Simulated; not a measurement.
## A series of single points on Ca3Ge

System: Ca3Ge (slab, 4 atoms in the cell).
Method: DFT PBEsol, scalar-relativistic, plane waves, PAW, no spin polarisation.

The 7 runs differ only in the geometry, by a shift of atoms along one path in a fixed cell. The shift s is measured from run 4: Ge4 moves along the Cartesian direction (0.00, 0.00, 1.00). The structure derives from an entry of the Crystallography Open Database.

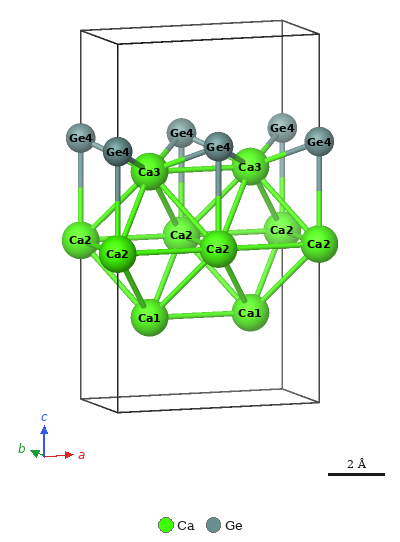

Figure 1. The structure of run 4 (ball-and-stick view of the 2 × 1 repeat of the cell, with the vacuum cut short, seen slightly off an axis; atoms are numbered from 1 in the order of the input).

**Input of run 4**
```yaml
crystal:
  lattice:
    - [3.8570176995, 0.0, 0.0]
    - [0.0, 3.8570176995, 0.0]
    - [0.0, 0.0, 24.454646741]
  atoms:
    - { symbol: Ca, position: [0.5, 0.5, 0.3475822035] }
    - { symbol: Ca, position: [0.0, 0.0, 0.4557810898] }
    - { symbol: Ca, position: [0.5, 0.5, 0.5640455147] }
    - { symbol: Ge, position: [1.0, 1.0, 0.607439666] }
basis:
  ecutwfc: 420
kpoints:
  mp_grid: { grid: [8, 8, 1] }
hamiltonian:
  xc: pbesol
scf:
  occupations: { method: gaussian, width: 0.1 }
output:
  forces: true
  stress: true
  eigenvalues: true
efield:
  axis: 3
  dipole_correction: true
```

Run 2 differs from it as follows:
```diff
-    - { symbol: Ge, position: [1.0, 1.0, 0.607439666] }
+    - { symbol: Ge, position: [1.0, 1.0, 0.5665476421] }
```

**Results, with one run withheld**

| run | shift s of Ge4 (Å) | free energy per atom, from the lowest run given (meV) | force along the path (eV/Å) |
| --- | --- | --- | --- |
| 1 | −1.2500 | 86.76 | 2.078 |
| 2 | −1.0000 | ? | ? |
| 3 | −0.4000 | 0.00 | −0.057 |
| 4 | 0.0000 | 13.27 | −0.268 |
| 5 | 0.5000 | 81.29 | −0.814 |
| 6 | 1.3000 | 271.34 | −1.042 |
| 7 | 2.3000 | 524.88 | −0.823 |

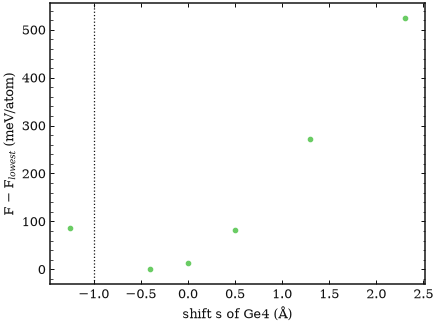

Figure 2. Free energy per atom of the runs given; the dotted line marks run 2.

Estimate the energy of run 2 from the others.

A cubic polynomial in the coordinate, fitted to the 6 runs given, misses them by at most 5.98 meV per atom. With x = s − 0.4083, it reads F = 70.747 + 168.68 x + 75.307 x² − 19.728 x³ (meV per atom). At run 2 it gives 37.65 meV per atom, and the run itself gives 11.50. The slope of the fit gives a force −dF/ds of 0.643 eV/Å along the path (summed over the atoms that move), and the printed forces give 0.556 eV/Å. The fit has its minimum at s = −0.4333 Å. So low a polynomial doesn't follow these energies more closely.

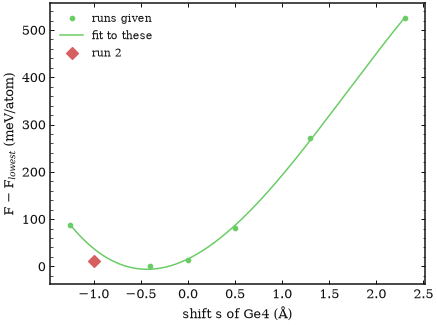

Figure 3. The fit and the withheld run.

**Output, shortened to warnings, some set-up lines, iterations and results (run 2)**
```
Basis set: ecut = 420 eV, 7137 PW (Γ), exchange–correlation on 54×54×360 points (8 copies of the dense FFT grid, shifted against one another)
Symmetry: 8 space group operations
k-points: 15 of 64
Initial density: superposition of atomic densities (neutral atoms: chi_scale 0, normalization atom), corrected by the library's trained network
[...]
SCF iter   1: F=—  HF=-9633.852107 eV  |F-HF|=—  |Δ(HF+E_count)|=         —  Δρ=2.88e-3  dr2=3.71e-1  ethr=1.77e-3  p=-0.138 e·Å  D=-6.86e-2 V/Å  ΔV_dip=1.68 eV  …
SCF iter   2: F=—  HF=-9633.829023 eV  |F-HF|=—  |Δ(HF+E_count)|=   2.31e-2  Δρ=1.29e-3  dr2=8.81e-3  ethr=8.43e-4  p=-0.134 e·Å  D=-6.66e-2 V/Å  ΔV_dip=1.63 eV  …
SCF iter   3: F=—  HF=-9633.829121 eV  |F-HF|=—  |Δ(HF+E_count)|=   9.87e-5  Δρ=7.01e-4  dr2=4.65e-3  ethr=2.00e-5  p=-0.134 e·Å  D=-6.67e-2 V/Å  ΔV_dip=1.63 eV  …
SCF iter   4: F=—  HF=-9633.828236 eV  |F-HF|=—  |Δ(HF+E_count)|=   8.85e-4  Δρ=1.93e-4  dr2=8.10e-4  ethr=1.06e-5  p=-0.133 e·Å  D=-6.64e-2 V/Å  ΔV_dip=1.62 eV  …
SCF iter   5: F=—  HF=-9633.828247 eV  |F-HF|=—  |Δ(HF+E_count)|=   1.08e-5  Δρ=9.43e-5  dr2=1.13e-4  ethr=1.84e-6  p=-0.132 e·Å  D=-6.57e-2 V/Å  ΔV_dip=1.61 eV  …
SCF iter   6: F=—  HF=-9633.828238 eV  |F-HF|=—  |Δ(HF+E_count)|=   8.33e-6  Δρ=3.51e-5  dr2=9.80e-6  ethr=2.58e-7  p=-0.131 e·Å  D=-6.54e-2 V/Å  ΔV_dip=1.60 eV  …
SCF iter   7: F=—  HF=-9633.828139 eV  |F-HF|=—  |Δ(HF+E_count)|=   9.92e-5  Δρ=9.92e-6  dr2=7.89e-7  ethr=2.23e-8  p=-0.131 e·Å  D=-6.52e-2 V/Å  ΔV_dip=1.59 eV  …
SCF iter   8: F=-9633.828139 eV  HF=-9633.828139 eV  |F-HF|=8.79e-9  |Δ(HF+E_count)|=   4.06e-7  Δρ=2.95e-6  dr2=7.32e-8  ethr=2.27e-10  p=-0.131 e·Å  D=-6.51e-2 V/Å  …
SCF 1 converged in 8 iterations: F = -9633.828139 eV  dr2 = 7.32e-8
SCF converged after 8 iterations
Free energy (F): -9633.828139 eV
Harris-Foulkes:  -9633.828139 eV  (|F-HF|=8.79e-9)
Internal energy: -9633.800353 eV  (E = F + TS)
E sigma→0 (E₀):  -9633.814246 eV
Entropy (-TS):   -0.027786 eV (-6.947 meV/atom)
Fermi energy:    -0.054251 eV
Dipole field:    D = -0.065247 V/Å  (p = -0.131179 e·Å, saw-weighted, corrected)
Work function:   Φ+ = 4.4044 eV   Φ− = 2.8088 eV
Levels:          The Fermi level and band energies are counted from a zero that moves with the ramp; work functions are not
--- Per-component energies (eV) ---
  E_band       = -910.739977
  E_kinetic    = 946.176933
  E_local      = -28109.594417  (includes V_loc(G=0)·N_el)
  E_nonlocal   = 613.176285
  E_hartree    = 13357.253224
  E_xc         = -480.810740
  E_vxc        = -573.368729  (∫ρ·V_xc dr)
  E_paw        = -4487.323704  (= ΣΔE_a)
  E_vpaw       = -504.004993  (= ΣTr[D̂ρ^β])
  E_aug_tail   = 0.000286  (compensation charges beyond the density's cutoff)
  E_efield     = 0.004280  (sawtooth field / dipole correction)
  E_vefield    = 2.393808  (∫n·V_field dr)
  E_ewald      = 8526.043180
  E_core_change = 1.274319  (= ΣΔE_core)
  E_smearing   = -0.027786  (= −TS)
  E_closure    = -0.000000  (closes the sum)
  Σ components = -9633.828139   (vs F -9633.828139, Δ=0.00e0)
--- Forces (eV/Å), atoms counted from 1 ---
  atom   1  Ca     0.00000000     0.00000000    -0.17685035
  atom   2  Ca     0.00000000     0.00000000    -0.72115018
  atom   3  Ca     0.00000000     0.00000000     0.34238814
  atom   4  Ge    -0.00000000     0.00000000     0.55571473
  max |Σ_I F_I| component: 1.02e-4 eV/Å
--- Stress (GPa, compression-positive) ---
        1.904458       0.000000       0.000000
        0.000000       1.904458       0.000000
       -0.000000       0.000000       1.268228
  P = ⅓ Tr σ = 1.6924 GPa (16.924 kbar)
```

Cost: 7 timed runs behind this (PBEsol single point; inputs of 4 atoms) took 24 to 25 s of wall time each (median 25 s), on one thread (processor not recorded). The program was a development build.
